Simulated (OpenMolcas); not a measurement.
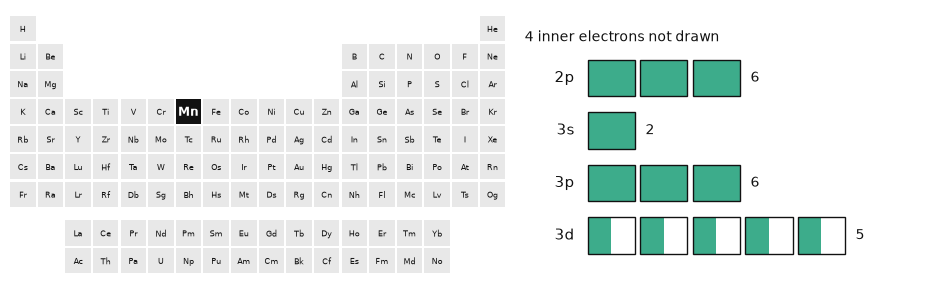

Left, the place of manganese in the periodic table; right, the outer shells of the leading configuration of the lowest level: a box for each of the 2l + 1 orbitals, shaded by the share of the shell that is filled, with the electron count at the right.

## Multiconfigurational calculation for Mn²⁺ (part 1 of 2)

System: Mn²⁺, among 6 point charges of −2 e at 1.72 Å, octahedron (Oh), whose field is part of the energies.
Method: state-averaged CASSCF, active space 5 electrons in the shell 3d, basis ANO-RCC-VDZP, DKH2 scalar Hamiltonian, spin-orbit coupling by RASSI with atomic mean-field integrals (OpenMolcas).

### The input
```
&GATEWAY
Coord
1

Mn 0.0 0.0 0.0
Basis=ANO-RCC-VDZP
Group=XYZ
NoMove
AngMom=0.0 0.0 0.0
AMFI
XField
3 Angstrom 0
1.720000 0.000000 0.000000 -2.000000
0.000000 1.720000 0.000000 -2.000000
0.000000 0.000000 1.720000 -2.000000
&SEWARD
&RASSCF
FileOrb=start.orb
Symmetry=1
Spin=6
nActEl=5 0 0
Inactive=3 6
Ras2=5 0
CIRoot=1 1 1
SDav=1
CIMx=300
Iter=120 100
PrWF=0.3
OrbListing=Nothing
MaxOrb=0
SupSym
1
10 4 5 6 7 8 11 12 13 14 15
0
>>> COPY $Project.JobIph JOB001
&RASSCF
FileOrb=start.orb
Symmetry=1
Spin=4
nActEl=5 0 0
Inactive=3 6
Ras2=5 0
CIRoot=24 24 1
SDav=24
CIMx=300
Iter=120 100
PrWF=0.3
OrbListing=Nothing
MaxOrb=0
SupSym
1
10 4 5 6 7 8 11 12 13 14 15
0
>>> COPY $Project.JobIph JOB002
&RASSCF
FileOrb=start.orb
Symmetry=1
Spin=2
nActEl=5 0 0
Inactive=3 6
Ras2=5 0
CIRoot=75 75 1
SDav=75
CIMx=300
Iter=120 100
PrWF=0.3
OrbListing=Nothing
MaxOrb=0
SupSym
1
10 4 5 6 7 8 11 12 13 14 15
0
>>> COPY $Project.JobIph JOB003
&RASSI
NrOfJobIphs=3 1 24 75
1
1 2 3 4 5 6 7 8 9 10 11 12 13 14 15 16 17 18 19 20 21 22 23 24
1 2 3 4 5 6 7 8 9 10 11 12 13 14 15 16 17 18 19 20 21 22 23 24 25 26 27
28 29 30 31 32 33 34 35 36 37 38 39 40 41 42 43 44 45 46 47 48 49 50 51
52 53 54 55 56 57 58 59 60 61 62 63 64 65 66 67 68 69 70 71 72 73 74 75
IphNames
JOB001
JOB002
JOB003
EJob
SpinOrbit
DIPRint=1.0
SOCoupling=1000.0
Subsets=2
Property=9
'ANGMOM' 1 'ANGMOM' 2 'ANGMOM' 3 'MLTPL  1' 1 'MLTPL  1' 2 'MLTPL  1' 3
'AMFI' 1 'AMFI' 2 'AMFI' 3
SOProperty=3
'ANGMOM' 1 'ANGMOM' 2 'ANGMOM' 3
```

The file start.orb holds starting orbitals from an earlier step. A driver script formed the levels outside the program, from RASSI's spin-orbit matrix and the active-space energies, averaged over the components of each term or state.

Launched with:
```bash
OMP_NUM_THREADS=1 MOLCAS_MEM=1689 MOLCAS_PROJECT=a pymolcas a.inp > a.log  # once for each step of the input, in one work folder
```

### Output (extracts)
```
--- SEWARD ---
Basis set label: MN.ANO-RCC...5S4P2D1F.

      Electronic valence basis set:
      ------------------
      Associated Effective Charge  25.000000 au
      Associated Actual Charge     25.000000 au
      Nuclear Model: Point charge

      Shell  nPrim  nBasis  Cartesian Spherical Contaminant
         s      21       5        X
         p      15       4        X
         d      10       2                 X
         f       6       1                 X
                  Relativistic Douglas-Kroll-Hess integrals:
                    - DKH order of Hamiltonian: 2
                    - DKH order of Properties : 0
                  Atomic mean-field integrals
--- RASSCF ---
Wave function specifications:
      -----------------------------

      Number of closed shell electrons          18
      Number of electrons in active shells       5
      Max number of holes in RAS1 space          0
      Max nr of electrons in RAS3 space          0
      Number of inactive orbitals                9
      Number of active orbitals                  5
      Number of secondary orbitals              20
      Spin quantum number                      2.5
      State symmetry                             1
Orbital specifications:
      -----------------------

      Symmetry species                           1   2
                                                ag  au
      Frozen orbitals                            0   0
      Inactive orbitals                          3   6
      Active orbitals                            5   0
      RAS1 orbitals                              0   0
      RAS2 orbitals                              5   0
      RAS3 orbitals                              0   0
      Secondary orbitals                         7  13
      Deleted orbitals                           0   0
      Number of basis functions                 15  19
      Number of CSFs                             1
      Number of root(s) required                 1
      Iter CI   SX   CI       RASSCF       Energy    max ROT     max BLB   max BLB  Level Ln srch  Step   QN
          iter iter root      energy       change     param      element    value   shift minimum  type update
 Nr of preliminary CI iterations:   1
      Total energies have been shifted. Add                -1000.00 au
        1   1    6    1  -163.99391706    0.00E+00  -1.05E-01*   8  15 1  1.30E-01*  0.00   0.00    SX    NO
        2   1    6    1  -164.01205321   -1.81E-02*  6.13E-02    4  10 2  9.61E-02*  0.00   0.00    SX    NO
        3   1    6    1  -164.01344366   -1.39E-03* -4.58E-02    5  11 2 -8.92E-02*  0.00   0.00    SX    NO
        4   1    6    1  -164.01498333   -1.54E-03*  4.45E-02    4  10 2  8.17E-02*  0.00   0.00    SX    NO
        5   1    6    1  -164.01538793   -4.05E-04* -1.99E-02    4  10 2 -7.63E-02*  0.00   0.51    LS   YES
        6   1    5    1  -164.02082520   -5.44E-03* -2.11E-03    5  11 2 -5.21E-03*  0.00   1.09    QN   YES
        7   1    4    1  -164.02086566   -4.05E-05*  9.74E-05    6  12 2  3.49E-04*  0.00   0.96    QN   YES
        8   1    4    1  -164.02086575   -8.51E-08* -1.27E-05    6  12 2  1.83E-05   0.00   1.05    QN   YES
        9   1    2    1  -164.02086575   -6.83E-10  -1.76E-06    8  15 1  2.06E-06   0.00   1.10    QN   YES
      Convergence after  9 iterations
       10   1    2    1  -164.02086575   -7.73E-12  -1.76E-06    6  12 2 -2.75E-07   0.00   1.10    QN   YES
      Natural orbitals and occupation numbers for root  1
      sym 1:   1.000000   1.000000   1.000000   1.000000   1.000000
::    RASSCF root number  1 Total energy:  -1164.02086575
--- RASSCF ---
Wave function specifications:
      -----------------------------

      Number of closed shell electrons          18
      Number of electrons in active shells       5
      Max number of holes in RAS1 space          0
      Max nr of electrons in RAS3 space          0
      Number of inactive orbitals                9
      Number of active orbitals                  5
      Number of secondary orbitals              20
      Spin quantum number                      1.5
      State symmetry                             1
Orbital specifications:
      -----------------------

      Symmetry species                           1   2
                                                ag  au
      Frozen orbitals                            0   0
      Inactive orbitals                          3   6
      Active orbitals                            5   0
      RAS1 orbitals                              0   0
      RAS2 orbitals                              5   0
      RAS3 orbitals                              0   0
      Secondary orbitals                         7  13
      Deleted orbitals                           0   0
      Number of basis functions                 15  19
      Number of CSFs                            24
      Number of root(s) required                24
      Iter CI   SX   CI       RASSCF       Energy    max ROT     max BLB   max BLB  Level Ln srch  Step   QN
          iter iter root      energy       change     param      element    value   shift minimum  type update
 Nr of preliminary CI iterations:   1
      Total energies have been shifted. Add                -1000.00 au
        1   1    3    0  -163.83929450    0.00E+00   2.18E-02    8  15 1 -2.56E-02*  0.00   0.00    SX    NO
        2   1    6    0  -163.84003046   -7.36E-04* -1.64E-02    4  12 2 -3.50E-02*  0.00   0.00    SX    NO
        3   1    6    0  -163.84013900   -1.09E-04*  1.65E-02    4  12 2  2.82E-02*  0.00   0.00    SX    NO
        4   1    6    0  -163.84018747   -4.85E-05* -1.56E-02    4  12 2 -2.79E-02*  0.00   0.00    SX    NO
        5   1    6    0  -163.84026311   -7.56E-05*  7.37E-03    4  12 2  2.65E-02*  0.00   0.51    LS   YES
        6   1    5    0  -163.84091055   -6.47E-04*  2.19E-04    4  12 2  8.94E-04*  0.00   1.03    QN   YES
        7   1    4    0  -163.84091117   -6.22E-07*  2.44E-06    4  12 2  1.58E-05   0.00   1.01    QN   YES
        8   1    2    0  -163.84091117   -9.82E-11  -2.57E-07    4  12 2  8.50E-07   0.00   1.03    QN   YES
      Convergence after  8 iterations
        9   1    2    0  -163.84091117   -4.55E-13  -2.57E-07    4  11 1  7.35E-08   0.00   1.03    QN   YES
      Natural orbitals and occupation numbers for root  1
      sym 1:   1.932466   1.009182   0.979305   1.012122   0.066924
      Natural orbitals and occupation numbers for root  2
      sym 1:   1.014499   1.821053   0.172164   1.123730   0.868555
      Natural orbitals and occupation numbers for root  3
      sym 1:   1.012878   1.136872   0.183612   1.809722   0.856917
::    RASSCF root number  1 Total energy:  -1163.91927042
::    RASSCF root number  2 Total energy:  -1163.91927042
::    RASSCF root number  3 Total energy:  -1163.91927042
::    RASSCF root number  4 Total energy:  -1163.89460817
::    RASSCF root number  5 Total energy:  -1163.89460817
::    RASSCF root number  6 Total energy:  -1163.89460817
::    RASSCF root number  7 Total energy:  -1163.88060608
::    RASSCF root number  8 Total energy:  -1163.88060608
::    RASSCF root number  9 Total energy:  -1163.87873115
::    RASSCF root number 10 Total energy:  -1163.86174438
::    RASSCF root number 11 Total energy:  -1163.86174438
::    RASSCF root number 12 Total energy:  -1163.86174438
::    RASSCF root number 13 Total energy:  -1163.84209313
::    RASSCF root number 14 Total energy:  -1163.84209313
::    RASSCF root number 15 Total energy:  -1163.82526172
::    RASSCF root number 16 Total energy:  -1163.82526172
::    RASSCF root number 17 Total energy:  -1163.82526172
::    RASSCF root number 18 Total energy:  -1163.77877791
::    RASSCF root number 19 Total energy:  -1163.77877791
::    RASSCF root number 20 Total energy:  -1163.77877791
::    RASSCF root number 21 Total energy:  -1163.77013012
::    RASSCF root number 22 Total energy:  -1163.74954022
::    RASSCF root number 23 Total energy:  -1163.74954022
::    RASSCF root number 24 Total energy:  -1163.74954022
--- RASSCF ---
Wave function specifications:
      -----------------------------

      Number of closed shell electrons          18
      Number of electrons in active shells       5
      Max number of holes in RAS1 space          0
      Max nr of electrons in RAS3 space          0
      Number of inactive orbitals                9
      Number of active orbitals                  5
      Number of secondary orbitals              20
      Spin quantum number                      0.5
      State symmetry                             1
Orbital specifications:
      -----------------------

      Symmetry species                           1   2
                                                ag  au
      Frozen orbitals                            0   0
      Inactive orbitals                          3   6
      Active orbitals                            5   0
      RAS1 orbitals                              0   0
      RAS2 orbitals                              5   0
      RAS3 orbitals                              0   0
      Secondary orbitals                         7  13
      Deleted orbitals                           0   0
      Number of basis functions                 15  19
      Number of CSFs                            75
      Number of root(s) required                75
      Iter CI   SX   CI       RASSCF       Energy    max ROT     max BLB   max BLB  Level Ln srch  Step   QN
          iter iter root      energy       change     param      element    value   shift minimum  type update
 Nr of preliminary CI iterations:   1
      Total energies have been shifted. Add                -1000.00 au
        1   1    4    0  -163.73389974    0.00E+00   1.21E-02    6  13 1 -1.44E-02*  0.00   0.00    SX    NO
        2   1    6    0  -163.73415571   -2.56E-04* -9.83E-03    6  12 2 -2.08E-02*  0.00   0.00    SX    NO
        3   1    6    0  -163.73418433   -2.86E-05* -9.91E-03    6  12 2  1.70E-02*  0.00   0.00    SX    NO
        4   1    6    0  -163.73419819   -1.39E-05* -9.52E-03    6  12 2 -1.70E-02*  0.00   0.00    SX    NO
        5   1    6    0  -163.73421785   -1.97E-05* -4.59E-03    6  12 2  1.64E-02*  0.00   0.51    LS   YES
        6   1    4    0  -163.73446772   -2.50E-04*  8.70E-05    6  12 2  3.24E-04*  0.00   1.02    QN   YES
        7   1    3    0  -163.73446782   -9.43E-08* -1.38E-06    6  13 1 -2.15E-06   0.00   1.01    QN   YES
        8   1    2    0  -163.73446782   -1.30E-11  -1.40E-07    3   9 1  4.30E-07   0.00   1.08    QN   YES
      Convergence after  8 iterations
        9   1    2    0  -163.73446782    9.09E-13  -1.40E-07    5   7 2  2.41E-08   0.00   1.08    QN   YES
      Natural orbitals and occupation numbers for root  1
      sym 1:   1.923861   1.916605   0.048067   0.088802   1.022666
      Natural orbitals and occupation numbers for root  2
      sym 1:   1.052166   1.892330   0.040183   1.898378   0.116943
      Natural orbitals and occupation numbers for root  3
      sym 1:   1.903644   0.045440   0.100438   1.036139   1.914339
::    RASSCF root number  1 Total energy:  -1163.88514204
::    RASSCF root number  2 Total energy:  -1163.88514204
::    RASSCF root number  3 Total energy:  -1163.88514204
::    RASSCF root number  4 Total energy:  -1163.85747435
::    RASSCF root number  5 Total energy:  -1163.85214314
::    RASSCF root number  6 Total energy:  -1163.85214314
::    RASSCF root number  7 Total energy:  -1163.85214314
::    RASSCF root number  8 Total energy:  -1163.84827987
::    RASSCF root number  9 Total energy:  -1163.84827987
::    RASSCF root number 10 Total energy:  -1163.84827987
::    RASSCF root number 11 Total energy:  -1163.84012910
::    RASSCF root number 12 Total energy:  -1163.84012910
::    RASSCF root number 13 Total energy:  -1163.81975407
::    RASSCF root number 14 Total energy:  -1163.81431413
::    RASSCF root number 15 Total energy:  -1163.81431413
::    RASSCF root number 16 Total energy:  -1163.81195819
::    RASSCF root number 17 Total energy:  -1163.81195819
::    RASSCF root number 18 Total energy:  -1163.81195819
::    RASSCF root number 19 Total energy:  -1163.81007259
::    RASSCF root number 20 Total energy:  -1163.81007259
::    RASSCF root number 21 Total energy:  -1163.81007259
::    RASSCF root number 22 Total energy:  -1163.78960455
::    RASSCF root number 23 Total energy:  -1163.78960455
::    RASSCF root number 24 Total energy:  -1163.78960455
::    RASSCF root number 25 Total energy:  -1163.77876681
::    RASSCF root number 26 Total energy:  -1163.77717247
::    RASSCF root number 27 Total energy:  -1163.77717247
::    RASSCF root number 28 Total energy:  -1163.77717247
::    RASSCF root number 29 Total energy:  -1163.77401720
::    RASSCF root number 30 Total energy:  -1163.77401720
```

(Continued in part 2.) Outcome of the run: converged.

The OpenMolcas run behind this took 30 s of wall time on one thread of Intel Xeon Platinum 8488C (Sapphire Rapids). The host was shared with other jobs.
